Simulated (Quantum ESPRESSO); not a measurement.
# Neighbours in NaCHO₂, shell by shell

NaCHO₂ in the monoclinic space group C2/c, a = 6.112 Å, b = 6.612 Å, c = 5.892 Å and β = 117.9°. Cell and atoms were relaxed with LDA in Quantum ESPRESSO.

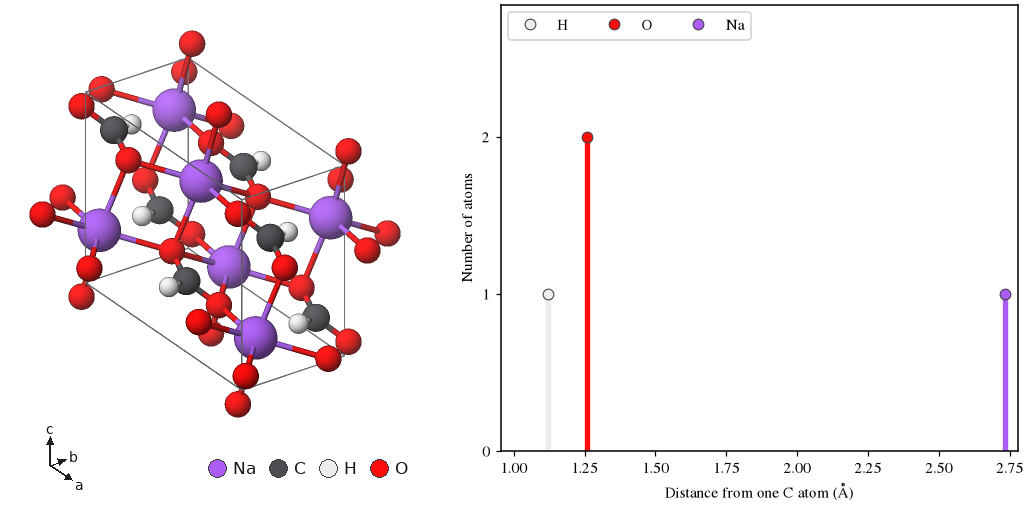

Counting outward from one C, the atoms come in shells: 1 H at 1.12 Å, 2 O at 1.26 Å and 1 Na at 2.73 Å. These are the distances at which a pair distribution function of the crystal peaks.

| distance (Å) | element | atoms |
| --- | --- | --- |
| 1.123 | H | 1 |
| 1.257 | O | 2 |
| 2.733 | Na | 1 |

The run says nothing on whether this crystal structure is the stable one.

Measured cost: 6.7 min on 4 MPI ranks of Arm Neoverse V1, shared host (Quantum ESPRESSO's pw.x, cell relaxation, LDA, NaHCO2, 10 atoms, k-mesh 4×4×4, cutoff 612.3 eV).

[This study's Quantum ESPRESSO runs used version 7.5.]
